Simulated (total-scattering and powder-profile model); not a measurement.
# Peak widths in the powder pattern of Sr₂FeCoO₆: size and strain

Sr₂FeCoO₆ (space group P4/mmm, No. 123); a = 3.865 Å and c = 7.872 Å (computed by DFT). The lines were simulated for neutrons of 1.5402 Å with everything equal but the crystallites: large ones, ones of 8 nm and 5 nm, and ones with a microstrain of 0.1 %. The left panel shows the shape that the simulation gives one line, without its neighbours; the right one shows the widths of all lines.

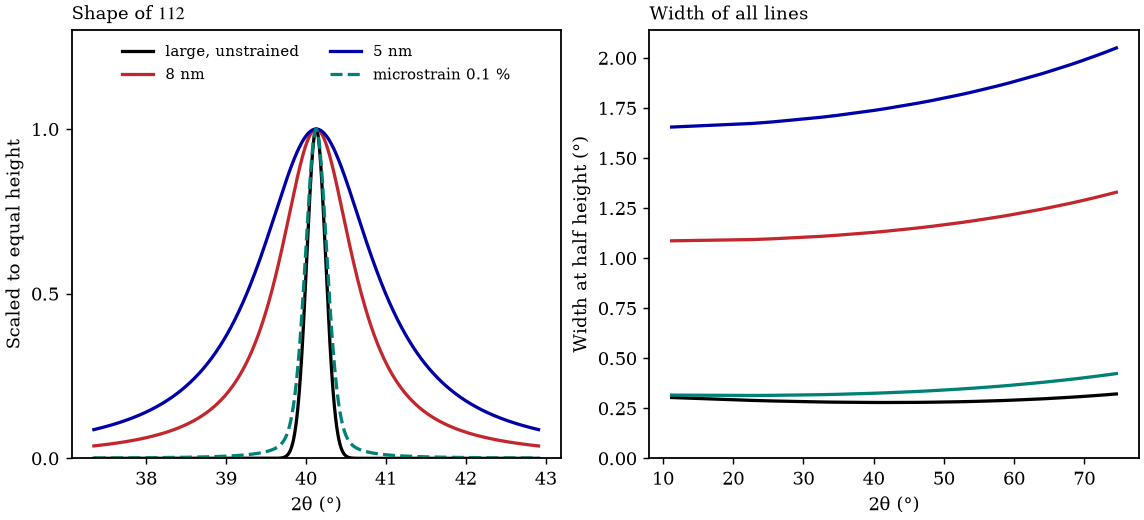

(112) at 40.1° is 0.279° wide for large, unstrained crystallites, which is the instrument's share, and 1.738° for crystallites of 5 nm. Scherrer's formula D = 0.9λ/(β cos θ), with the difference of 1.459° as β, gives 5.8 nm against the 5 nm put in; the two widths don't simply add, since the instrument's part is Gaussian and that of the size Lorentzian. Microstrain, a spread of the lattice constants, broadens lines by 4ε tan θ and so acts most at high angles (0.316° to 0.423° wide over this range at 0.1 %), while the size broadens them by 1/cos θ, nearly evenly at low angles. That difference tells the two apart. The structure is taken as given: this run doesn't tell whether it is the form that the compound takes at room conditions.
